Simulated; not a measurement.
# BCl$_{3}$: geometry relaxation

- system: BCl$_{3}$
- method: RKS PBE0-D4/def2-TZVP

Figures and captions count atoms from 1; the log counts them from 0 in places.

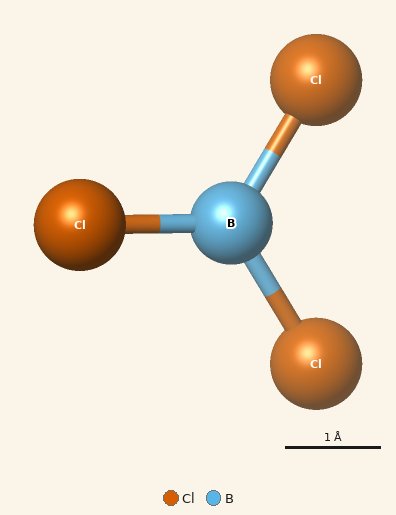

The starting structure (ball-and-stick view, seen at a tilt). Bond lengths as drawn: B–Cl 1.69 to 1.77 Å.

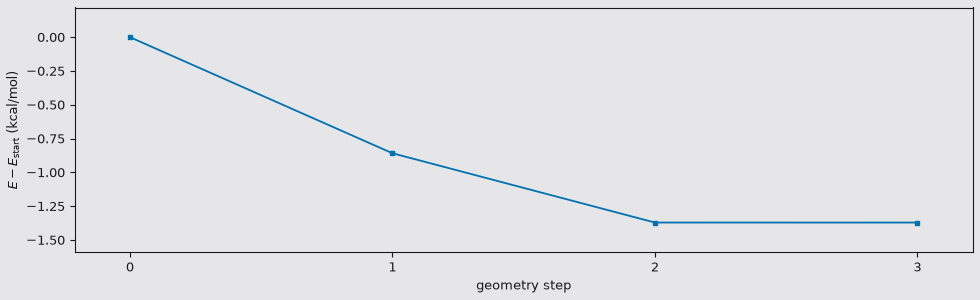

Progress of the relaxation, step by step (the first geometry is step 0 here and step 1 in the log).

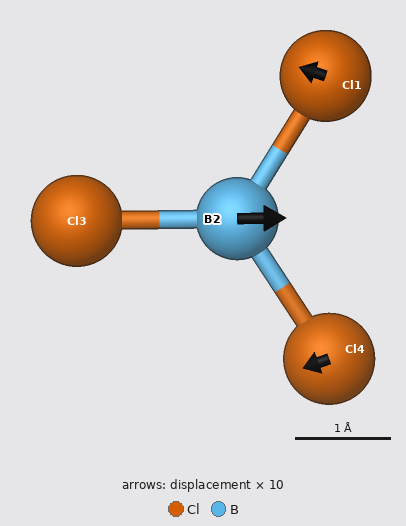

The starting structure with the displacements as black arrows, magnified 10 times (ball-and-stick view, seen at a tilt). The two geometries are laid on each other by the best rigid fit. After 3 geometry steps the energy has fallen by 1.37 kcal/mol. Largest force component: 1.8 eV/Å at the start, 0.00071 eV/Å at the end. B2 moves most after the best rigid fit: 0.052 Å. Largest moves by element: B 0.052 Å, Cl 0.030 Å. Among the contacts that change: B2–Cl3 1.689 → 1.737 Å, B2–Cl4 1.771 → 1.737 Å. Among the angles that change: Cl1–B2–Cl4 115.2° → 120.0°, Cl1–B2–Cl3 122.4° → 120.0°. (Atoms are counted from 1 in the order of the input.)

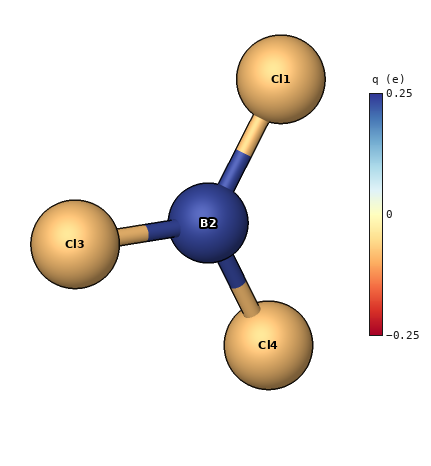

Mulliken charges, as the colour of each atom (ball-and-stick view, seen at a tilt; atoms are numbered from 1 in the order of the input; Mulliken charges depend strongly on the basis). By element: Cl −0.08 and B +0.23 e.

The input that produced these results follows, with the program's output.

The input:
```yaml
crystal:
  periodic: [false, false, false]
  atoms:
    - {symbol: Cl, position_ang: [-0.667026, 1.021994, -0.929470]}
    - {symbol: B, position_ang: [-0.153764, 0.195649, 0.549890]}
    - {symbol: Cl, position_ang: [-0.584187, 0.743176, 2.088911]}
    - {symbol: Cl, position_ang: [0.843185, -1.245989, 0.299762]}
basis:
  gaussian: {orbitals: def2-TZVP}
hamiltonian: {xc: pbe0, dispersion: d4}
relax: {f_tol: 0.005, max_steps: 200}
```

Run as:
```bash
dft run in.yaml --threads 4 --pin off --events-out ev --progress --plain --max-ram 9574MiB
```

The program's output:
```
Functional definition: PBE0
  name "PBE0"
  cite "Adamo & Barone, J. Chem. Phys. 110, 6158 (1999) doi:10.1063/1.478522"
  cite "Perdew, Burke & Ernzerhof, Phys. Rev. Lett. 77, 3865 (1996) doi:10.1103/PhysRevLett.77.3865"
  parent pbe
  parameter a = 0.25
  parameter kappa = 0.804
  parameter beta = 0.06672455060314922
  exchange = (1 - a)*pbe_x(kappa = kappa, mu = beta*pi^2/3) + a*exact_x
  correlation = pbe_c(beta = beta)
973 factors; their error is unknown
mean field evaluation 1: about -38235.0397 eV, gradient 1.4e1 eV
mean field evaluation 2: about -38235.1519 eV, gradient 1.3e1 eV
mean field evaluation 4: about -38235.5217 eV, gradient 7.4e-1 eV
mean field evaluation 8: about -38235.6372 eV, gradient 1.4e-1 eV
mean field evaluation 16: about -38235.6372 eV, gradient 1.2e-5 eV
mean field -38235.63716954 eV, -1405.1337489347 hartree, gradient 1.2e-5 eV, S^2 0.000000; 0 other end points of the search recorded, 0 dependent functions left out
the calculation of the forces begins
reference -38235.63719495 eV, -1405.1337498687 hartree; 28, 28 occupied and 114, 114 virtual orbitals, 973 factors
relax step   1: F+E_penalty+E_count = -38235.75160587 eV  Δ(F+E_penalty+E_count) = +0.000e0 eV  max|allowed force component| = 1.802e0 eV/Å  Δτ_max = 0.0000 Å  (26 SCF iters, accepted)
these checks for a lower state are left out or cut short: starts, cluster_reference, orbital_swaps, neighbouring_geometries, increment
973 factors; their error is unknown
mean field -38235.67432236 eV, -1405.1351142759 hartree, gradient 5.6e-6 eV, S^2 0.000000; 0 other end points of the search recorded, 0 dependent functions left out
the calculation of the forces begins
reference -38235.67434781 eV, -1405.1351152112 hartree; 28, 28 occupied and 114, 114 virtual orbitals, 973 factors
relax step   2: F+E_penalty+E_count = -38235.78883157 eV  Δ(F+E_penalty+E_count) = -3.723e-2 eV  max|allowed force component| = 1.121e0 eV/Å  Δτ_max = 0.0248 Å  (28 SCF iters, accepted)
these checks for a lower state are left out or cut short: starts, cluster_reference, orbital_swaps, neighbouring_geometries, increment
973 factors; their error is unknown
mean field evaluation 32: about -38235.6964 eV, gradient 1.2e-5 eV
mean field -38235.69644116 eV, -1405.1359271267 hartree, gradient 1.2e-5 eV, S^2 0.000000; 0 other end points of the search recorded, 0 dependent functions left out
the calculation of the forces begins
reference -38235.69646658 eV, -1405.1359280611 hartree; 28, 28 occupied and 114, 114 virtual orbitals, 973 factors
relax step   3: F+E_penalty+E_count = -38235.81105714 eV  Δ(F+E_penalty+E_count) = -2.223e-2 eV  max|allowed force component| = 1.202e-2 eV/Å  Δτ_max = 0.0274 Å  (28 SCF iters, accepted)
these checks for a lower state are left out or cut short: starts, cluster_reference, orbital_swaps, neighbouring_geometries, increment
973 factors; their error is unknown
mean field -38235.69646066 eV, -1405.1359278432 hartree, gradient 2.0e-5 eV, S^2 0.000000; 0 other end points of the search recorded, 0 dependent functions left out
the calculation of the forces begins
reference -38235.69648609 eV, -1405.1359287777 hartree; 28, 28 occupied and 114, 114 virtual orbitals, 973 factors
relax step   4: F+E_penalty+E_count = -38235.81106370 eV  Δ(F+E_penalty+E_count) = -6.552e-6 eV  max|allowed force component| = 7.129e-4 eV/Å  Δτ_max = 0.0005 Å  (20 SCF iters, accepted)
973 factors; their error is unknown
mean field -38235.69646066 eV, -1405.1359278432 hartree, gradient 2.0e-5 eV, S^2 0.000000; 1 other end points of the search recorded, 0 dependent functions left out
the calculation of the forces begins
reference -38235.69648608 eV, -1405.1359287777 hartree; 28, 28 occupied and 114, 114 virtual orbitals, 973 factors
Total energy: -38235.81108912 eV, -1405.1401403617 hartree
Atom 0 at    -0.679177     1.038584    -0.907651 Å, force     0.000275    -0.000401     0.000655 eV/Å
Atom 1 at    -0.140444     0.178712     0.502276 Å, force    -0.000046    -0.000037    -0.000012 eV/Å
Atom 2 at    -0.583060     0.741734     2.084865 Å, force     0.000216    -0.000243    -0.000713 eV/Å
Atom 3 at     0.840889    -1.244200     0.329603 Å, force    -0.000445     0.000681     0.000069 eV/Å
Dipole moment:    -0.000000     0.000003     0.000007 e Å
```

Trajectory as extended XYZ (Å, eV, eV/Å), 4 frames, from step=1 to step=4:
```
4
Properties=species:S:1:pos:R:3:forces:R:3 step=1 energy=-38235.75161
Cl   -0.6670    1.0220   -0.9295    0.0616  -0.1231   0.6349
B    -0.1538    0.1956    0.5499    0.5041  -0.6412  -1.8023
Cl   -0.5842    0.7432    2.0889   -0.2376   0.3023   0.8497
Cl    0.8432   -1.2460    0.2998   -0.3280   0.4620   0.3177
4
Properties=species:S:1:pos:R:3:forces:R:3 step=2 energy=-38235.78883
Cl   -0.6775    1.0367   -0.9185    0.0907  -0.1526   0.3868
B    -0.1474    0.1876    0.5273    0.3134  -0.3987  -1.1207
Cl   -0.5816    0.7399    2.0797   -0.1708   0.2173   0.6108
Cl    0.8448   -1.2494    0.3206   -0.2333   0.3340   0.1231
4
Properties=species:S:1:pos:R:3:forces:R:3 step=3 energy=-38235.81106
Cl   -0.6792    1.0384   -0.9073   -0.0021   0.0050  -0.0080
B    -0.1402    0.1789    0.5023   -0.0015  -0.0025  -0.0027
Cl   -0.5830    0.7415    2.0844   -0.0026   0.0048   0.0120
Cl    0.8406   -1.2440    0.3297    0.0062  -0.0073  -0.0013
4
Properties=species:S:1:pos:R:3:forces:R:3 step=4 energy=-38235.81106
Cl   -0.6792    1.0386   -0.9077    0.0003  -0.0004   0.0007
B    -0.1404    0.1787    0.5023    0.0000   0.0000   0.0000
Cl   -0.5831    0.7417    2.0849    0.0002  -0.0002  -0.0007
Cl    0.8409   -1.2442    0.3296   -0.0004   0.0007   0.0001
```

Summary:

```csv
quantity,value
outcome,converged
total energy,−38235.8111 eV
mean-field energy,−38235.6965 eV
dispersion energy,−0.1146 eV
SCF solution under orbital rotations,stable
largest force (length of the vector) at the end,0.001 eV/Å
dipole moment,0.00 D
hardware,"4 threads of Arm Neoverse V2, 23 GiB of memory available, shared host"
wall time,6 s (CPU time 22 s)
peak memory,0.44 GiB
```
